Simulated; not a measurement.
# Lu on the Al site in Al₂O₃: how the atoms around it move

Lu on the Al site in Al₂O₃, a crystal with space group R3̄c: charge state −1, in a supercell of 80 atoms whose total spin moment was set to 1 μB. The atoms were relaxed with PBEsol.

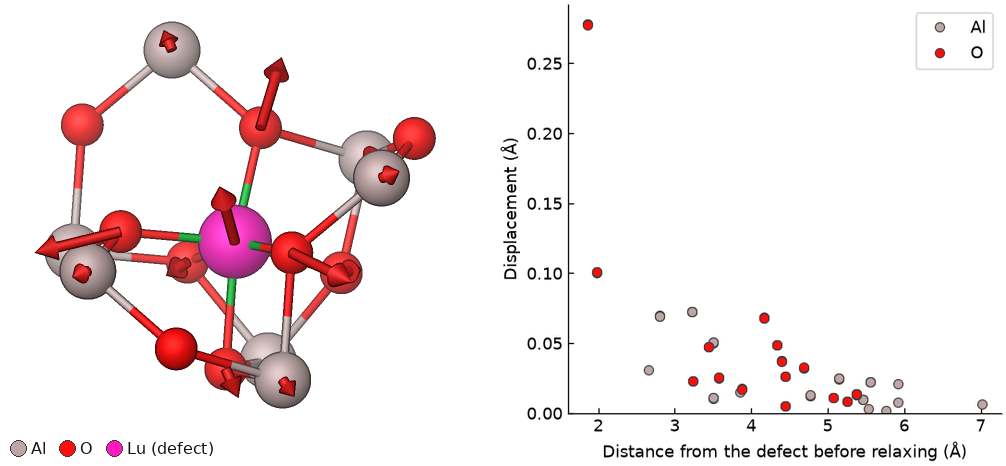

Left: the surroundings of the defect before relaxing, with arrows 5 times as long as the displacements. Right: how far each other atom moves.

The nearest neighbours of the Lu atom are six O. Their distance from it grows from 1.92 to 2.14 Å on average. Lu itself leaves the site's centre by 0.25 Å. The largest displacement of another atom is 0.28 Å; beyond 4.8 Å, half the shortest distance between a defect and its periodic image, no atom moves by more than 0.03 Å.

The run (relaxation of atoms, PBEsol, spin-polarised, LuAl31O48, 80 atoms, charge -1, k-mesh 1×1×1, cutoff 420 eV) took 1.7 min on 4 threads of Arm Neoverse V2, shared host.
